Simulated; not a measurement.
# CH₃F₃SZr: Born-Oppenheimer dynamics

Aim: follow CH₃F₃SZr for 50 steps with a Nosé-Hoover thermostat (1500 K) and see how far bonds stretch and how energy moves between motion and potential.

Computed with an electronic-structure code, Gaussian basis. Level: r2SCAN/def2-SVP with D4 dispersion.

## (1) Structure used throughout

An earlier PBE0-D4 in a triple-zeta def2 set relaxation fixed the geometry. Zr takes the def2 core potential; no spin-orbit term is included.

SMILES `C[S][Zr]([F])([F])[F]`, 9 atoms, charge 0, spin multiplicity 1.

Atoms are counted from 1 here; the program's logs count them from 0.

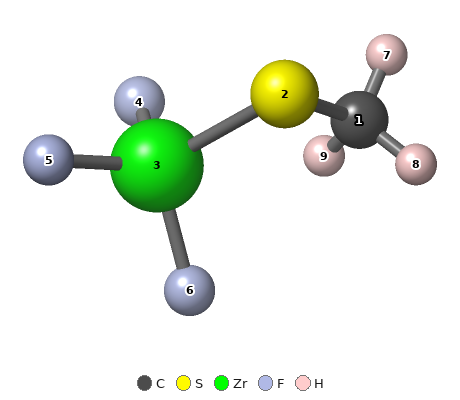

The structure; carbon dark grey, sulfur yellow, zirconium green, fluorine light blue, hydrogen pink; atoms are numbered from 1 in the order of the file.

## (2) Dynamics

Input file in.yaml:

```yaml
crystal:
  periodic: [false, false, false]
  atoms:
    - {symbol: C, position_ang: [0.153873, -1.305603, 0.784699]}
    - {symbol: S, position_ang: [1.421194, -0.648194, -0.357984]}
    - {symbol: Zr, position_ang: [-0.021413, 1.228785, -0.807105]}
    - {symbol: F, position_ang: [-1.669265, 0.570188, -1.487049]}
    - {symbol: F, position_ang: [0.819384, 2.386644, -2.046813]}
    - {symbol: F, position_ang: [-0.379475, 2.118330, 0.833645]}
    - {symbol: H, position_ang: [-0.166539, -2.283441, 0.429793]}
    - {symbol: H, position_ang: [0.586738, -1.387123, 1.780074]}
    - {symbol: H, position_ang: [-0.744497, -0.679586, 0.870750]}
basis:
  gaussian: {orbitals: def2-SVP}
hamiltonian: {xc: {name: r2SCAN}, dispersion: d4}
md: {timestep: 0.5 fs, n_steps: 50, ensemble: nvt_nose_hoover, temperature: 1500, initial_velocities: maxwell_boltzmann, seed: 758}
```

Started as:

```console
dft run in.yaml --threads 4 --pin off --events-out ev --progress --plain --max-ram 11315MiB
```

The program printed (excerpt; [...] marks lines left out):

```text
Functional definition: r2SCAN
  name "r2SCAN"
  cite "Furness, Kaplan, Ning, Perdew & Sun, J. Phys. Chem. Lett. 11, 8208 (2020) doi:10.1021/acs.jpclett.0c02405"
  cite "Furness, Kaplan, Ning, Perdew & Sun, J. Phys. Chem. Lett. 11, 9248 (2020) doi:10.1021/acs.jpclett.0c03077"
  parent r2scan
[...]
1259 factors; their error is unknown
[...]
mean field -21346.01525198 eV, -784.4515916613 hartree, gradient 4.6e-5 eV, S^2 0.000000; 0 other end points of the search recorded, 0 dependent functions left out
[...]
reference -21346.01528162 eV, -784.4515927508 hartree; 32, 32 occupied and 88, 88 virtual orbitals, 1259 factors
md step     0: t =     0.00 fs  T =  1500.0 K  F+E_penalty+E_count = -21346.06793376 eV  E_kin = 1.357230 eV  conserved = -21344.71070377 eV  (31 SCF iters)
[...]
md step    12: t =     6.00 fs  T =   677.5 K  F+E_penalty+E_count = -21345.31850672 eV  E_kin = 0.612984 eV  conserved = -21344.70606580 eV  (32 SCF iters, 3 dispersion substeps)
[...]
md step    24: t =    12.00 fs  T =   832.4 K  F+E_penalty+E_count = -21345.45740973 eV  E_kin = 0.753187 eV  conserved = -21344.70730847 eV  (33 SCF iters, 3 dispersion substeps)
[...]
md step    36: t =    18.00 fs  T =   847.6 K  F+E_penalty+E_count = -21345.46296824 eV  E_kin = 0.766914 eV  conserved = -21344.70558040 eV  (33 SCF iters, 3 dispersion substeps)
[...]
md step    48: t =    24.00 fs  T =   521.2 K  F+E_penalty+E_count = -21345.15848254 eV  E_kin = 0.471628 eV  conserved = -21344.70379552 eV  (33 SCF iters, 3 dispersion substeps)
[...]
md step    49: t =    24.50 fs  T =   519.4 K  F+E_penalty+E_count = -21345.15706185 eV  E_kin = 0.469946 eV  conserved = -21344.70452601 eV  (33 SCF iters, 3 dispersion substeps)
[...]
md step    50: t =    25.00 fs  T =   571.4 K  F+E_penalty+E_count = -21345.20594201 eV  E_kin = 0.516983 eV  conserved = -21344.70687716 eV  (32 SCF iters, 3 dispersion substeps)
Total energy: -21345.20597227 eV, -784.4218511808 hartree
Atom 0 at     0.029448    -1.012322     0.755374 Å, force     1.851570     1.638782    -0.490476 eV/Å
Atom 1 at     1.603470    -0.726853    -0.368605 Å, force    -2.031779     1.979232    -0.158139 eV/Å
Atom 2 at    -0.055437     1.187122    -0.788144 Å, force     0.882138    -0.426079    -0.024937 eV/Å
Atom 3 at    -1.726361     0.670831    -1.593374 Å, force     0.492697     0.019768     0.339738 eV/Å
Atom 4 at     0.785587     2.374401    -2.020354 Å, force    -0.159635    -0.169081     0.242542 eV/Å
Atom 5 at    -0.346018     2.132203     0.865072 Å, force     0.023059    -0.248900    -0.509064 eV/Å
Atom 6 at    -0.317913    -1.857574     0.314491 Å, force    -2.010485    -2.727772    -1.369969 eV/Å
Atom 7 at     0.603902    -1.333401     1.562573 Å, force     0.513585    -0.378733     2.349443 eV/Å
Atom 8 at    -0.763378    -0.309195     1.087800 Å, force     0.438849     0.312783    -0.379137 eV/Å
Dipole moment:    -0.193780    -0.293187     0.290116 e Å
```

It took 2.7 min on 4 threads of Arm Neoverse V2, shared host.

## (3) Frames and traces

Every 4 steps, with energies from the start:

| time (fs) | T (K) | potential (meV) | conserved (meV) | C1–H7 (Å) |
| --- | --- | --- | --- | --- |
| 0.0 | 1500 | 0.0 | 0.00 | 1.088 |
| 2.0 | 1168 | 306.7 | 5.91 | 1.010 |
| 4.0 | 1065 | 394.7 | 1.27 | 1.081 |
| 6.0 | 677 | 749.4 | 4.64 | 1.190 |
| 8.0 | 493 | 917.4 | 5.56 | 1.216 |
| 10.0 | 768 | 666.7 | 2.47 | 1.135 |
| 12.0 | 832 | 610.5 | 3.40 | 1.021 |
| 14.0 | 1001 | 458.7 | 2.62 | 1.028 |
| 16.0 | 1119 | 353.5 | 1.74 | 1.148 |
| 18.0 | 848 | 605.0 | 5.12 | 1.228 |
| 20.0 | 894 | 563.4 | 3.46 | 1.200 |
| 22.0 | 903 | 555.6 | 0.66 | 1.081 |
| 24.0 | 521 | 909.5 | 6.91 | 0.995 |

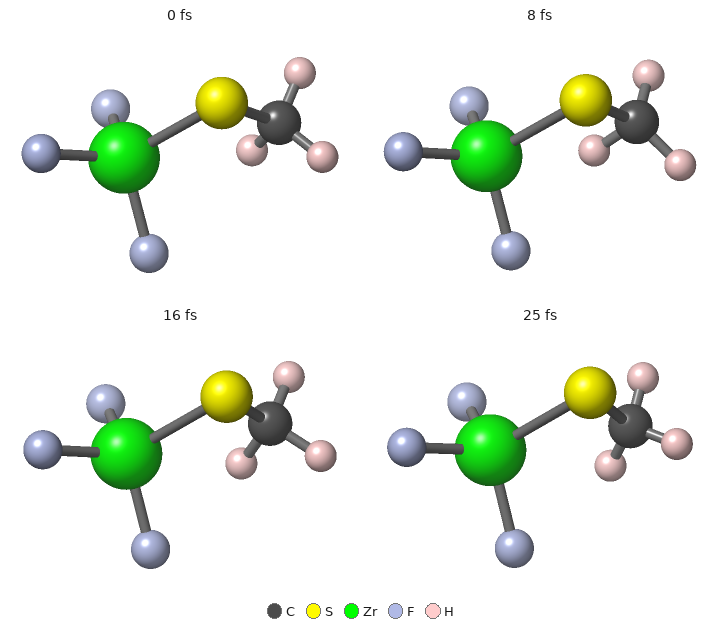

Four frames; sticks are those of the first frame.

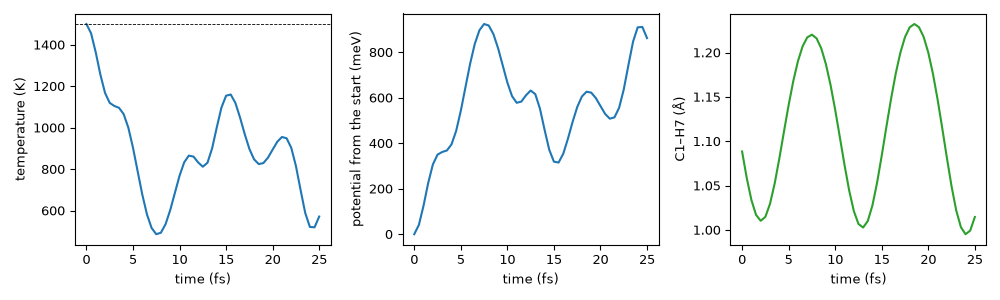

Temperature (the set value dashed), potential energy and the bond that swings most.

Positions (Å) and forces (eV/Å) at 25.0 fs:

```xyz
9

C     0.029   -1.012    0.755    1.852    1.639   -0.490
S     1.603   -0.727   -0.369   -2.032    1.979   -0.158
Zr   -0.055    1.187   -0.788    0.882   -0.426   -0.025
F    -1.726    0.671   -1.593    0.493    0.020    0.340
F     0.786    2.374   -2.020   -0.160   -0.169    0.243
F    -0.346    2.132    0.865    0.023   -0.249   -0.509
H    -0.318   -1.858    0.314   -2.010   -2.728   -1.370
H     0.604   -1.333    1.563    0.514   -0.379    2.349
H    -0.763   -0.309    1.088    0.439    0.313   -0.379
```

## (4) Summary of results

| quantity | value |
| --- | --- |
| length | 50 steps of 0.5 fs |
| temperature, first and last frame | 1500, 571 K |
| temperature, second half | mean 873 K, from 519 to 1160 K |
| swing of the potential | 924 meV |
| largest change of the conserved energy | 6.91 meV |
| range of C1–H7 | 0.995 to 1.232 Å |

From 1500 K at the start the temperature swings between 486 and 1500 K: with 9 atoms it has no steady value yet; energy flows between kinetic and potential parts, and any thermostat adds or takes heat. The conserved energy moves by 6.91 meV, 0.7 % of the potential's swing, so the step is short enough for this stretch. C1–H7 swings most, by 0.24 Å; no bond breaks. A run of 25 fs gives no averages.
